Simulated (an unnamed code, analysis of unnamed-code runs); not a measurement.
# Migration in Li9S3N (Pm-3m): H transfer from N to S, charge +1

Wanted: path and barrier of a jump of H in Li9S3N (Pm-3m) at charge +1. The case: H transfer from N to S, in a cell of 104 host atoms with 1 H put in.

Method: plane-wave PAW DFT, PBEsol; nudged elastic band between two relaxed defect structures at fixed charge in a uniform background, in the unnamed code.

### 1. The structure

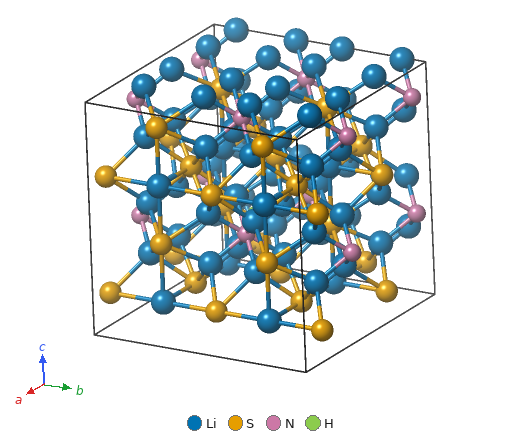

The starting structure, seen slightly off an axis (lithium blue, sulfur orange, nitrogen pink, hydrogen green). H lies hidden behind other atoms in this view. Some periodic images of atoms are drawn too.

The cell holds 105 atoms: 72 Li, 24 S, 8 N and 1 H. Cell: a = 10.909 Å, b = 10.909 Å, c = 10.909 Å, α = 90.0°, β = 90.0°, γ = 90.0°. It derives from Li9S3N (space group Pm-3m). Nearest the centre at fractional (0.386, 0.500, 0.614): H105 at 0.73 Å, Li19 at 1.19 Å, Li44 at 1.19 Å, N104 at 1.76 Å, S51 at 2.09 Å, Li3 at 2.70 Å, Li27 at 2.70 Å, Li69 at 2.70 Å. The cell carries charge +1.

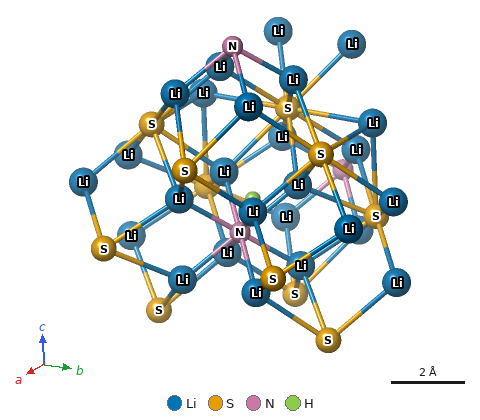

The atoms within 5 Å of the centre.

The cell's shortest repeat is 10.9 Å.

### 2. Relaxation of the start point, charge +1

A barrier is counted from a minimum, so both ends are relaxed first. Small random displacements break the symmetry of the ideal sites, so that the defect can distort if it gains by it. The charge of +1 is set by the electron count, and a uniform background keeps the cell neutral.

qp1.start/input.yaml

```yaml
crystal:
  lattice:
    - [10.90945599, 0.0, 0.0]
    - [0.0, 10.90945599, 0.0]
    - [0.0, 0.0, 10.90945599]
  atoms:
    - { symbol: Li, position: [0.39151863, 0.10848137, 0.39151863] }
    - { symbol: Li, position: [0.10848137, 0.10848137, 0.10848137] }
    - { symbol: Li, position: [0.39151863, 0.39151863, 0.39151863] }
    - { symbol: Li, position: [0.10848137, 0.39151863, 0.10848137] }
    - { symbol: Li, position: [0.39151863, 0.10848137, 0.10848137] }
    - { symbol: Li, position: [0.39151863, 0.39151863, 0.10848137] }
    - { symbol: Li, position: [0.25, 0.25, 0.25] }
    - { symbol: Li, position: [0.10848137, 0.39151863, 0.39151863] }
    - { symbol: Li, position: [0.10848137, 0.10848137, 0.39151863] }
    - { symbol: S, position: [0.25, 0.25, 0.0] }
    - { symbol: S, position: [0.0, 0.25, 0.25] }
    - { symbol: S, position: [0.25, 0.0, 0.25] }
    - { symbol: "N", position: [0.0, 0.0, 0.0] }
    - { symbol: Li, position: [0.39151863, 0.10848137, 0.89151863] }
    - { symbol: Li, position: [0.10848137, 0.10848137, 0.60848137] }
    - { symbol: Li, position: [0.39151863, 0.39151863, 0.89151863] }
    - { symbol: Li, position: [0.10848137, 0.39151863, 0.60848137] }
    - { symbol: Li, position: [0.39151863, 0.10848137, 0.60848137] }
    - { symbol: Li, position: [0.39151863, 0.39151863, 0.60848137] }
    - { symbol: Li, position: [0.25, 0.25, 0.75] }
    - { symbol: Li, position: [0.10848137, 0.39151863, 0.89151863] }
    - { symbol: Li, position: [0.10848137, 0.10848137, 0.89151863] }
    - { symbol: S, position: [0.25, 0.25, 0.5] }
    - { symbol: S, position: [0.0, 0.25, 0.75] }
    - { symbol: S, position: [0.25, 0.0, 0.75] }
    - { symbol: "N", position: [0.0, 0.0, 0.5] }
    - { symbol: Li, position: [0.39151863, 0.60848137, 0.39151863] }
    - { symbol: Li, position: [0.10848137, 0.60848137, 0.10848137] }
    - { symbol: Li, position: [0.39151863, 0.89151863, 0.39151863] }
    - { symbol: Li, position: [0.10848137, 0.89151863, 0.10848137] }
    - { symbol: Li, position: [0.39151863, 0.60848137, 0.10848137] }
    - { symbol: Li, position: [0.39151863, 0.89151863, 0.10848137] }
    - { symbol: Li, position: [0.25, 0.75, 0.25] }
    - { symbol: Li, position: [0.10848137, 0.89151863, 0.39151863] }
    - { symbol: Li, position: [0.10848137, 0.60848137, 0.39151863] }
    - { symbol: S, position: [0.25, 0.75, 0.0] }
    - { symbol: S, position: [0.0, 0.75, 0.25] }
    - { symbol: S, position: [0.25, 0.5, 0.25] }
    - { symbol: "N", position: [0.0, 0.5, 0.0] }
    - { symbol: Li, position: [0.39151863, 0.60848137, 0.89151863] }
    - { symbol: Li, position: [0.10848137, 0.60848137, 0.60848137] }
    - { symbol: Li, position: [0.39151863, 0.89151863, 0.89151863] }
    - { symbol: Li, position: [0.10848137, 0.89151863, 0.60848137] }
    - { symbol: Li, position: [0.39151863, 0.60848137, 0.60848137] }
    - { symbol: Li, position: [0.39151863, 0.89151863, 0.60848137] }
    - { symbol: Li, position: [0.25, 0.75, 0.75] }
    - { symbol: Li, position: [0.10848137, 0.89151863, 0.89151863] }
    - { symbol: Li, position: [0.10848137, 0.60848137, 0.89151863] }
    - { symbol: S, position: [0.25, 0.75, 0.5] }
    - { symbol: S, position: [0.0, 0.75, 0.75] }
    - { symbol: S, position: [0.25, 0.5, 0.75] }
    - { symbol: "N", position: [0.0, 0.5, 0.5] }
    - { symbol: Li, position: [0.89151863, 0.10848137, 0.39151863] }
    - { symbol: Li, position: [0.60848137, 0.10848137, 0.10848137] }
    - { symbol: Li, position: [0.89151863, 0.39151863, 0.39151863] }
    - { symbol: Li, position: [0.60848137, 0.39151863, 0.10848137] }
    - { symbol: Li, position: [0.89151863, 0.10848137, 0.10848137] }
    - { symbol: Li, position: [0.89151863, 0.39151863, 0.10848137] }
    - { symbol: Li, position: [0.75, 0.25, 0.25] }
    - { symbol: Li, position: [0.60848137, 0.39151863, 0.39151863] }
    - { symbol: Li, position: [0.60848137, 0.10848137, 0.39151863] }
    - { symbol: S, position: [0.75, 0.25, 0.0] }
    - { symbol: S, position: [0.5, 0.25, 0.25] }
    - { symbol: S, position: [0.75, 0.0, 0.25] }
    - { symbol: "N", position: [0.5, 0.0, 0.0] }
    - { symbol: Li, position: [0.89151863, 0.10848137, 0.89151863] }
    - { symbol: Li, position: [0.60848137, 0.10848137, 0.60848137] }
    - { symbol: Li, position: [0.89151863, 0.39151863, 0.89151863] }
    - { symbol: Li, position: [0.60848137, 0.39151863, 0.60848137] }
    - { symbol: Li, position: [0.89151863, 0.10848137, 0.60848137] }
    - { symbol: Li, position: [0.89151863, 0.39151863, 0.60848137] }
    - { symbol: Li, position: [0.75, 0.25, 0.75] }
    - { symbol: Li, position: [0.60848137, 0.39151863, 0.89151863] }
    - { symbol: Li, position: [0.60848137, 0.10848137, 0.89151863] }
    - { symbol: S, position: [0.75, 0.25, 0.5] }
    - { symbol: S, position: [0.5, 0.25, 0.75] }
    - { symbol: S, position: [0.75, 0.0, 0.75] }
    - { symbol: "N", position: [0.5, 0.0, 0.5] }
    - { symbol: Li, position: [0.89151863, 0.60848137, 0.39151863] }
    - { symbol: Li, position: [0.60848137, 0.60848137, 0.10848137] }
    - { symbol: Li, position: [0.89151863, 0.89151863, 0.39151863] }
    - { symbol: Li, position: [0.60848137, 0.89151863, 0.10848137] }
    - { symbol: Li, position: [0.89151863, 0.60848137, 0.10848137] }
    - { symbol: Li, position: [0.89151863, 0.89151863, 0.10848137] }
    - { symbol: Li, position: [0.75, 0.75, 0.25] }
    - { symbol: Li, position: [0.60848137, 0.89151863, 0.39151863] }
    - { symbol: Li, position: [0.60848137, 0.60848137, 0.39151863] }
    - { symbol: S, position: [0.75, 0.75, 0.0] }
    - { symbol: S, position: [0.5, 0.75, 0.25] }
    - { symbol: S, position: [0.75, 0.5, 0.25] }
    - { symbol: "N", position: [0.5, 0.5, 0.0] }
    - { symbol: Li, position: [0.89151863, 0.60848137, 0.89151863] }
    - { symbol: Li, position: [0.60848137, 0.60848137, 0.60848137] }
    - { symbol: Li, position: [0.89151863, 0.89151863, 0.89151863] }
    - { symbol: Li, position: [0.60848137, 0.89151863, 0.60848137] }
    - { symbol: Li, position: [0.89151863, 0.60848137, 0.60848137] }
    - { symbol: Li, position: [0.89151863, 0.89151863, 0.60848137] }
    - { symbol: Li, position: [0.75, 0.75, 0.75] }
    - { symbol: Li, position: [0.60848137, 0.89151863, 0.89151863] }
    - { symbol: Li, position: [0.60848137, 0.60848137, 0.89151863] }
    - { symbol: S, position: [0.75, 0.75, 0.5] }
    - { symbol: S, position: [0.5, 0.75, 0.75] }
    - { symbol: S, position: [0.75, 0.5, 0.75] }
    - { symbol: "N", position: [0.5, 0.5, 0.5] }
    - { symbol: H, position: [0.433252, 0.5, 0.566748] }
total_charge: 1
basis:
  ecutwfc: 420
  xc_grid: 2
hamiltonian:
  xc: pbesol
kpoints:
  mp_grid: { grid: [1, 1, 1], shift: [0.25, 0.25, 0.25] }
scf:
  occupations: { method: fixed }
  max_iter: 120
output:
  forces: true
relax:
  f_tol: 0.02
  max_steps: 70
  random_displacement: { amplitude: 0.03, seed: 7335 }
```

On the command line:

```sh
> dft run input.yaml --threads 32 --pin off --max-ram 84787MiB --backend cuda --events-out ev --progress --plain --runs-dir out --max-vram 78GiB
```

The program printed:

```text
[... repeated set-up lines and file paths are left out, and long positions are rounded to six places ...]
[...]
Engine: dft, aarch64-unknown-linux-gnu
[...]
Pseudopotential: Li, paw, valence charge 3, recommended cutoff 420 eV (normal), Li.paw
Pseudopotential: S, paw, valence charge 6, recommended cutoff 420 eV (normal), S.paw
Pseudopotential: N, paw, valence charge 5, recommended cutoff 420 eV (normal), N.paw
Pseudopotential: H, paw, valence charge 1, recommended cutoff 420 eV (normal), H.paw
Functional definition: PBEsol
[...]
Crystal: 105 atoms, lattice volume = 1298.402 Å³
Basis set: ecut = 420 eV, 25413 PW (Γ), exchange–correlation on 150×150×150 points (8 copies of the dense FFT grid, shifted against one another)
[...]
SCF 1 converged in 7 iterations: F = -39011.276585 eV  dr2 = 5.06e-6
[...]
relax step   1: F+E_penalty+E_count = -39011.27658544 eV  Δ(F+E_penalty+E_count) = +0.000e0 eV  max|allowed force component| = 2.956e0 eV/Å  Δτ_max = 0.0000 Å  (7 SCF iters, dr2 threshold 1.00e-5 eV,  [...]
[... the SCF cycles and remarks between the steps are left out from here to the last step ...]
relax step   9: F+E_penalty+E_count = -39013.01856587 eV  Δ(F+E_penalty+E_count) = +1.389e-3 eV  max|allowed force component| = 4.975e-2 eV/Å  Δτ_max = 0.0187 Å  (6 SCF iters, dr2 threshold 1.25e-6 eV [...]
relax step  10: F+E_penalty+E_count = -39013.02127758 eV  Δ(F+E_penalty+E_count) = -1.322e-3 eV  max|allowed force component| = 3.576e-2 eV/Å  Δτ_max = 0.0093 Å  (7 SCF iters, accepted)
[...]
relax step  11: F+E_penalty+E_count = -39013.02138379 eV  Δ(F+E_penalty+E_count) = -1.062e-4 eV  max|allowed force component| = 2.676e-3 eV/Å  Δτ_max = 0.0041 Å  (6 SCF iters, accepted)
[...]
```

Wall time 7.1 s (1 × NVIDIA GB200 with 32 threads of Arm Neoverse V2, shared host); peak memory 1.3 GiB.

Relaxation path:

| step | energy less that of the first step (eV) | largest force component (eV/Å) |
| --- | --- | --- |
| 1 | 0.0000 | 2.9564 |
| 3 | -1.4527 | 1.7356 |
| 5 | -1.6350 | 0.2067 |
| 7 | -1.7125 | 1.1477 |
| 9 | -1.7420 | 0.0497 |
| 11 | -1.7448 | 0.0027 |

Relaxation step 9 was tried and not accepted.

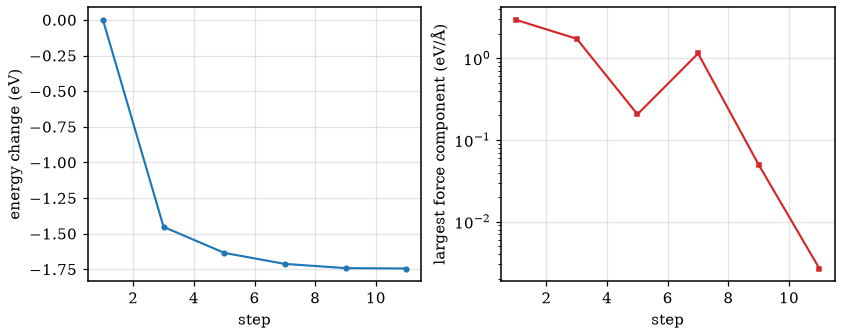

Energy and largest force along the relaxation.

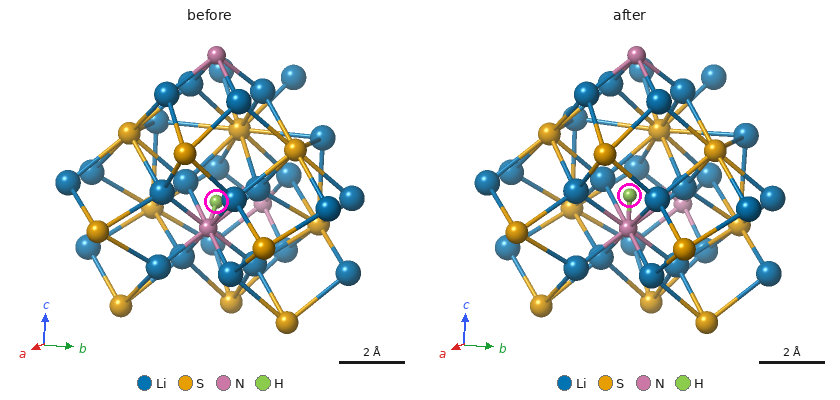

Before and after: the atoms that start within 5 Å of the centre. H105, which moves most, is ringed if it is among them.

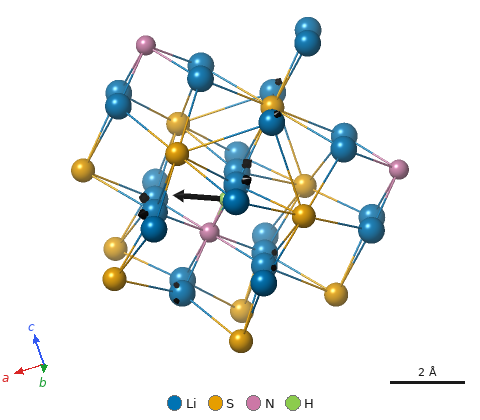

Displacements in the relaxation from the typed sites near the centre, exaggerated, the mean shift taken out; the longest in the cell stands for 0.79 Å.

The atoms that moved most (Å, from the sites as typed, ahead of the random displacement, the mean shift of all atoms taken out):

| atom | dx | dy | dz | length |
| --- | --- | --- | --- | --- |
| H105 | 0.723 | 0.003 | 0.306 | 0.785 |
| Li44 | -0.157 | 0.146 | 0.038 | 0.218 |
| Li19 | -0.154 | -0.147 | 0.040 | 0.217 |
| Li93 | 0.143 | 0.149 | 0.042 | 0.211 |
| Li69 | 0.138 | -0.149 | 0.038 | 0.207 |
| Li46 | -0.076 | 0.070 | 0.066 | 0.123 |
| Li20 | -0.076 | -0.070 | 0.066 | 0.122 |
| Li98 | 0.064 | 0.071 | 0.068 | 0.117 |

Neighbours of H105 at the end:

| atom | distance (Å) |
| --- | --- |
| N104 | 1.043 |
| Li93 | 1.891 |
| Li44 | 1.892 |
| Li69 | 1.892 |
| Li19 | 1.894 |
| Li87 | 2.840 |
| Li27 | 2.842 |
| Li60 | 2.843 |
| Li3 | 2.846 |

This step gave:

```yaml
free_energy: -39013.0214 eV
r_m_s_move_of_the_farther_half_of_the_atoms: 0.01334 Å
largest_move_from_the_ideal_geometry_of_this_structure_a_common_shift_of_the_far_atoms_taken_out: 0.7924 Å
```

The relaxation gained 1.745 eV and ended with a largest force component of 0.0027 eV/Å.

[end of part 1 of 4]

[Logs are printed without paths, hosts, clocks, repeated set-up lines and the standing remarks that a program may print on its own settings, such as how far it seeks lower states.]

[Hosts, paths, dates, database ids (printed as entryN), source tags and the programs' standing remarks are cut or masked in the printed files.]
